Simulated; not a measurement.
# ZrNi: a single-point run

The task is a single-point run on ZrNi. The structure is shown as the input types it.

Computed with an electronic-structure code (DFT, LDA, all-electron PAW with datasets made for the crystal, scalar-relativistic, unless a step's input says otherwise).

## (1) The starting structure

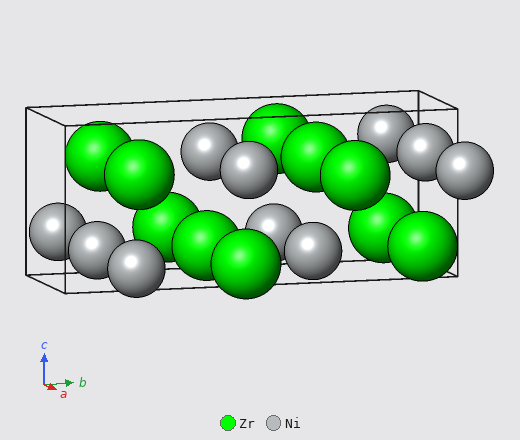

Start, viewed slightly off an axis; zirconium green, nickel light grey. 2×1×1 cells are drawn. The cell drawn here is the conventional one.

As a file:

```cif
data_structure
_symmetry_space_group_name_H-M 'Cmcm'
_symmetry_Int_Tables_number 63
_cell_length_a 3.3321
_cell_length_b 10.1319
_cell_length_c 4.1814
_cell_angle_alpha 90.000
_cell_angle_beta 90.000
_cell_angle_gamma 90.000
_cell_volume 141.17
loop_
_atom_site_label
_atom_site_type_symbol
_atom_site_symmetry_multiplicity
_atom_site_Wyckoff_symbol
_atom_site_fract_x
_atom_site_fract_y
_atom_site_fract_z
_atom_site_occupancy
Zr1 Zr 4 c 0.50000 0.86090 0.25000 1
Ni1 Ni 4 c 0.50000 0.58170 0.25000 1
```

## (2) The calculation

Input file input.yaml:

```yaml
crystal:
  lattice:
    - [1.6660473518, -5.0659463082, 0.0]
    - [1.6660473518, 5.0659463082, 0.0]
    - [0.0, 0.0, 4.1814321848]
  atoms:
    - { symbol: Zr, position: [0.6391, 0.3609, 0.25] }
    - { symbol: Zr, position: [0.3609, 0.6391, 0.75] }
    - { symbol: Ni, position: [0.9183, 0.0817, 0.25], spin: 1.5 }
    - { symbol: Ni, position: [0.0817, 0.9183, 0.75], spin: 1.5 }
magnetization:
  spin_polarized: true
kpoints:
  mp_grid: { grid: [8, 8, 6] }
scf:
  occupations: { method: fermi_dirac, width: 0.08 }
  mixing: { algorithm: broyden, beta: 1.5, ndim: 1, preconditioner: none }
  max_iter: 75
hamiltonian:
  xc: lda
  pseudopotentials: { kind: all_electron, datasets: crystal }
output:
  forces: true
  stress: true
  eigenvalues: false
```

The run is started by

```
> dft run input.yaml --threads 2 --pin off --max-ram 6144MiB --backend cpu --events-out ev --progress --plain --runs-dir out
```

Log:

```text
Error: invalid value for `scf.mixing.beta`: must be finite and in (0, 1]; got 1.5
```

Wall time 0.03 s (2 threads of Arm Neoverse V1, shared host); peak memory 0.031 GiB.

## (3) Diagnosis

The program refused the input before any cycle. The line that matters: «invalid value for `scf.mixing.beta`: must be finite and in (0, 1]; got 1.5»

The program checks this value's range before starting, and it fails the check.

Fix: choose a value inside the allowed range.

## (4) Outcome

| quantity | value |
| --- | --- |
| ending | refused |
| cause | value out of range |

**Reading.** Nothing from this run should be quoted.
